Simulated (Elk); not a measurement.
# SrCl₂: ε₂ on two meshes of k-points

SrCl₂, cubic, space group Fm3̄m (No. 225); a = 6.977 Å. Two runs with PBE in Elk differ in the mesh of k-points alone. The plot shows ε₂, with Lorentzian lines of 0.30 eV full width.

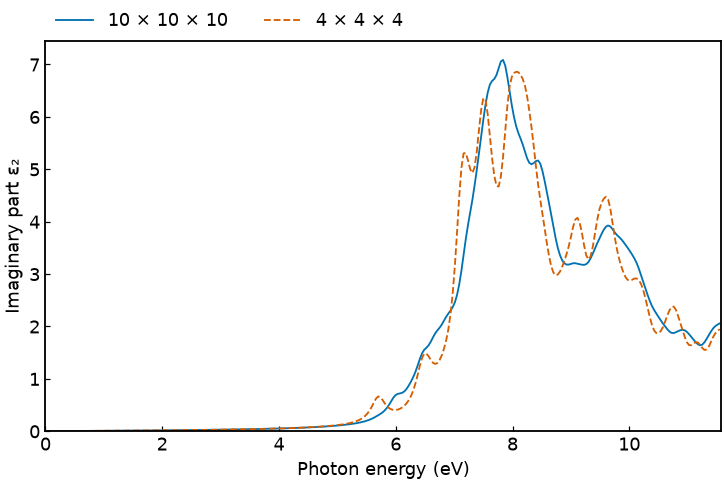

The two curves differ by up to 32 % of the tallest peak. What differs between the meshes belongs to the sampling, not to the crystal: with few points each transition shows as a line of its own. The dielectric constant ε∞ is less sensitive: 3.06 on both meshes.

Unless a measurement is named, the values are calculated.

Wall times in the study that this comes from, which may hold more runs than are used here (Elk, PBE, LAPW, SrCl2, 3 atoms), all on 4 threads of Arm Neoverse N1, shared host:

| run | k-mesh | wall time |
| --- | --- | --- |
| SCF | 4×4×4 | 8.9 s |
| independent-particle spectrum | 4×4×4 | 0.58 s |
| SCF | 10×10×10 | 17 s |
| independent-particle spectrum | 10×10×10 | 3.6 s |

Each time is that of one step. Some steps read the files of earlier runs, which need not all be listed here.
